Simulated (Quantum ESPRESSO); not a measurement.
# SnO monolayer compressed by 4 %: density of states by element and shell

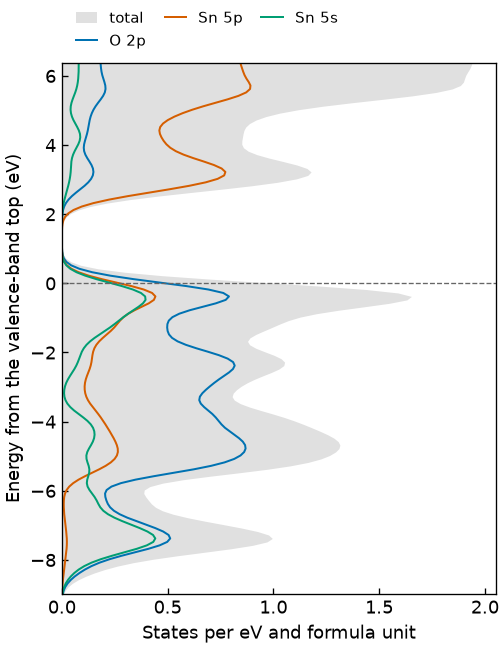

SnO monolayer compressed by 4 %; a = 3.647 Å in the plane. Computed with PBEsol in Quantum ESPRESSO (a plane-wave cutoff of 544 eV and 8 × 8 × 1 k-points). The curves are smoothed (Gaussian, σ = 0.3 eV). Zero is the top of the valence band.

At the top of the valence band, within 1 eV of its edge, the states are a mix of O 2p (47 %), Sn 5p (27 %) and Sn 5s (25 %). A gap of 2.6 eV follows; the lowest empty states (up to 1.5 eV above the edge) are mainly Sn 5p (65 %) with O 2p (12 %).

PBEsol as a rule gives too small a gap.

Wall times in the study that this comes from, which may hold more runs than are used here (PBEsol, SnO, 4 atoms, k-mesh 8×8×1, cutoff 544.2 eV), all on 4 MPI ranks of Arm Neoverse V2, shared host:

| program | run | wall time |
| --- | --- | --- |
| Quantum ESPRESSO's pw.x | SCF | 56 s |
| Quantum ESPRESSO's projwfc.x | projections | 1.2 s |

Each time is that of one step. Some steps read the files of earlier runs, which need not all be listed here.

[This study's Quantum ESPRESSO runs used version 7.5.]
